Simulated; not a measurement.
## A series of single points on AlN

System: AlN (P2₁, 4 atoms in the cell).
Method: DFT PBE, scalar-relativistic, plane waves, PAW, PAW set soft_1, no spin polarisation.

The 6 runs differ only in the geometry, by a shift of atoms along one path in a fixed cell. The shift s is measured from run 4: Al1 moves along the Cartesian direction (0.00, 1.00, 0.00), and Al2, N3 and N4 with it in fixed proportion. The structure derives from an entry of the Crystallography Open Database.

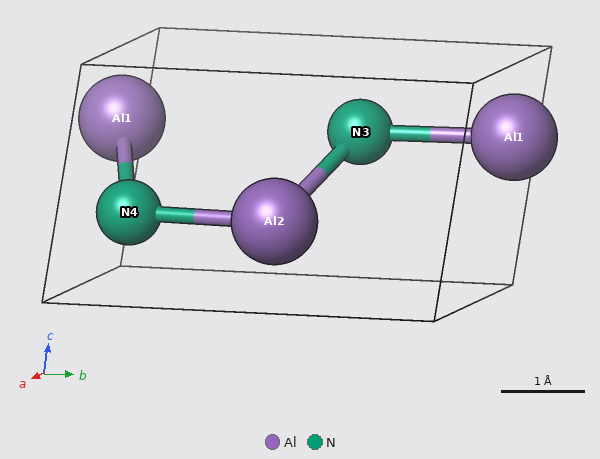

Figure 1. The structure of run 4 (ball-and-stick view of the cell of the calculation, set on other vectors, seen slightly off an axis; atoms are numbered from 1 in the order of the input).

### Input of run 4
```yaml
crystal:
  lattice:
    - [3.1298889828, 0.0, 0.0]
    - [-1.5649444914, 2.7105633702, 0.0]
    - [0.0, 0.0, 5.0169562961]
  atoms:
    - { symbol: Al, position: [0.3052173201, 0.6666666667, 0.0017290859] }
    - { symbol: Al, position: [0.6947826799, 0.3333333333, 0.5017290859] }
    - { symbol: "N", position: [0.358200629, 0.6666666667, 0.3832709141] }
    - { symbol: "N", position: [0.641799371, 0.3333333333, 0.8832709141] }
basis:
  ecutwfc: 520.0
kpoints:
  mp_grid: { grid: [9, 9, 6] }
hamiltonian:
  xc: pbe
  pseudopotentials: { kind: paw, paw: { folder: soft_1 } }
scf:
  occupations: { method: gaussian, width: 0.05 }
output:
  forces: true
  stress: true
  eigenvalues: true
```

Command:
```bash
dft run input.yaml --threads 1 --pin off --max-ram 2048MiB --backend cpu --events-out ev --progress --plain --runs-dir out
```

Lattice vectors (Å) and fractional positions of run 4:
```
   3.129889    0.000000    0.000000
  -1.564944    2.710563    0.000000
   0.000000    0.000000    5.016956
Al  0.305217  0.666667  0.001729
Al  0.694783  0.333333  0.501729
N   0.358201  0.666667  0.383271
N   0.641799  0.333333  0.883271
```

Run 2 differs from it as follows:
```diff
-    - { symbol: Al, position: [0.3052173201, 0.6666666667, 0.0017290859] }
-    - { symbol: Al, position: [0.6947826799, 0.3333333333, 0.5017290859] }
-    - { symbol: "N", position: [0.358200629, 0.6666666667, 0.3832709141] }
-    - { symbol: "N", position: [0.641799371, 0.3333333333, 0.8832709141] }
+    - { symbol: Al, position: [0.2943893128, 0.645010652, 0.0017290859] }
+    - { symbol: Al, position: [0.7056106872, 0.354989348, 0.5017290859] }
+    - { symbol: "N", position: [0.3677774939, 0.6858203964, 0.3832709141] }
+    - { symbol: "N", position: [0.6322225061, 0.3141796036, 0.8832709141] }
```

### Results, with one run withheld

| run | shift s of Al1 (Å) | free energy per atom, from the lowest run given (meV) | pressure (GPa) | gap on the mesh (eV) | force along the path (eV/Å) |
| --- | --- | --- | --- | --- | --- |
| 1 | −0.0880 | 15.71 | −0.36 | 3.86 | 1.371 |
| 2 | −0.0587 | ? | ? | ? | ? |
| 3 | −0.0293 | 1.98 | −0.20 | 3.94 | 0.495 |
| 4 | 0.0000 | 0.00 | −0.19 | 3.95 | 0.043 |
| 5 | 0.0293 | 1.38 | −0.21 | 3.94 | −0.420 |
| 6 | 0.0587 | 6.20 | −0.28 | 3.91 | −0.894 |

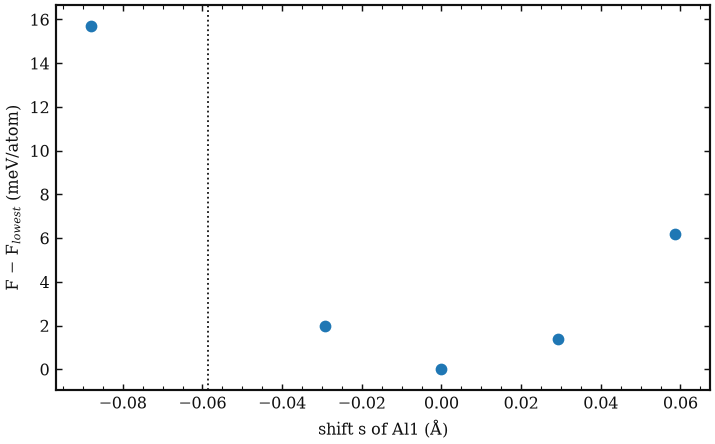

Figure 2. Free energy per atom of the runs given; the dotted line marks run 2.

Estimate the energy of run 2 from the others.

A cubic polynomial in the coordinate, fitted to the 5 runs given, misses them by under 0.01 meV per atom. With x = s + 0.0059, it reads F = 0.13391 − 33.654 x + 1942.2 x² + 502.74 x³ (meV per atom). At run 2 it gives 7.25 meV per atom, and the run itself gives 7.25. The slope of the fit gives a force −dF/ds of 0.938 eV/Å along the path (summed over the atoms that move), and the printed forces give 0.939 eV/Å. The fit has its minimum at s = 0.0027 Å. The gap on the mesh lies between 3.86 eV (run 1) and 3.95 eV (run 4); run 2 has 3.91 eV. These are gaps of this functional on this mesh, which can miss the band edges; they aren't the measured gap.

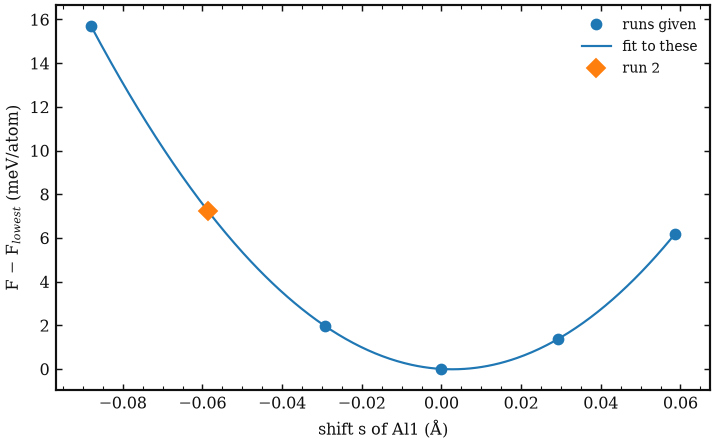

Figure 3. The fit and the withheld run.

### Output, shortened to warnings, some set-up lines, iterations and results (run 2)
```
Basis set: ecut = 520 eV, 1117 PW (Γ), exchange–correlation on 48×48×80 points (8 copies of the dense FFT grid, shifted against one another)
Symmetry: 2 space group operations
k-points: 164 of 486 (time reversal used)
Initial density: superposition of atomic densities (chi_scale 0.1, normalization cell, long waves kept (reshape's long-wave potential 0.00 eV rms))
[...]
SCF iter   1: F=—  HF=-1851.233200 eV  |F-HF|=—  |Δ(HF+E_count)|=         —  Δρ=1.35e-1  dr2=9.62e0  ethr=3.10e-3  ⟨swp⟩=5.1  Hψ=11858  notcnv=0
SCF iter   2: F=—  HF=-1848.520223 eV  |F-HF|=—  |Δ(HF+E_count)|=    2.71e0  Δρ=3.53e-2  dr2=3.96e-1  ethr=3.10e-3  ⟨swp⟩=3.0  Hψ=5828  notcnv=0
SCF iter   3: F=—  HF=-1848.439463 eV  |F-HF|=—  |Δ(HF+E_count)|=   8.08e-2  Δρ=1.36e-2  dr2=4.70e-2  ethr=2.48e-3  ⟨swp⟩=1.0  Hψ=2168  notcnv=0
SCF iter   4: F=—  HF=-1848.434247 eV  |F-HF|=—  |Δ(HF+E_count)|=   5.22e-3  Δρ=5.44e-4  dr2=6.53e-5  ethr=2.94e-4  ⟨swp⟩=2.1  Hψ=2689  notcnv=0
SCF iter   5: F=—  HF=-1848.434228 eV  |F-HF|=—  |Δ(HF+E_count)|=   1.92e-5  Δρ=7.46e-5  dr2=8.91e-7  ethr=4.08e-7  ⟨swp⟩=2.0  Hψ=3268  notcnv=0
SCF iter   6: F=-1848.434229 eV  HF=-1848.434229 eV  |F-HF|=3.96e-8  |Δ(HF+E_count)|=   5.55e-7  Δρ=1.21e-5  dr2=4.95e-8  ethr=6.25e-10  ⟨swp⟩=5.1  Hψ=10373  notcnv=0
SCF 1 converged in 6 iterations: F = -1848.434229 eV  dr2 = 4.95e-8
SCF converged after 6 iterations
Free energy (F): -1848.434229 eV
Harris-Foulkes:  -1848.434229 eV  (|F-HF|=3.96e-8)
Internal energy: -1848.434229 eV  (E = F + TS)
E sigma→0 (E₀):  -1848.434229 eV
Fermi energy:    8.969188 eV
--- Per-component energies (eV) ---
  E_band       = 28.053619
  E_kinetic    = 311.539134
  E_local      = -423.278716  (includes V_loc(G=0)·N_el)
  E_nonlocal   = 88.900341
  E_hartree    = 156.081180
  E_xc         = -197.600423
  E_vxc        = -213.330022  (∫ρ·V_xc dr)
  E_paw        = -1195.482917  (= ΣΔE_a)
  E_vpaw       = -47.935206  (= ΣTr[D̂ρ^β])
  E_aug_tail   = -0.000048  (compensation charges beyond the density's cutoff)
  E_ewald      = -588.592779
  E_smearing   = -0.000000  (= −TS)
  E_closure    = -0.000000  (closes the sum)
  Σ components = -1848.434229   (vs F -1848.434229, Δ=0.00e0)
--- Forces (eV/Å), atoms counted from 1 ---
  atom   1  Al     0.53208606     0.34342183     0.06660802
  atom   2  Al    -0.53208606    -0.34342183     0.06660802
  atom   3  N     -0.20596690    -0.14240040    -0.06655992
  atom   4  N      0.20596690     0.14240040    -0.06655992
  max |Σ_I F_I| component: 9.62e-5 eV/Å
--- Stress (GPa, compression-positive) ---
       -0.924487      -0.838100       0.000000
       -0.838166      -0.048814       0.000000
        0.000000       0.000000       0.188281
  P = ⅓ Tr σ = -0.2617 GPa (-2.617 kbar)
```

Timing: 6 timed runs behind this (PBE single point; inputs of 4 atoms) took 13 to 14 s of wall time each (median 14 s), on one thread of Intel Xeon Platinum 8259CL (Skylake/Cascade Lake). The hosts were shared with other jobs. The program was a development build.
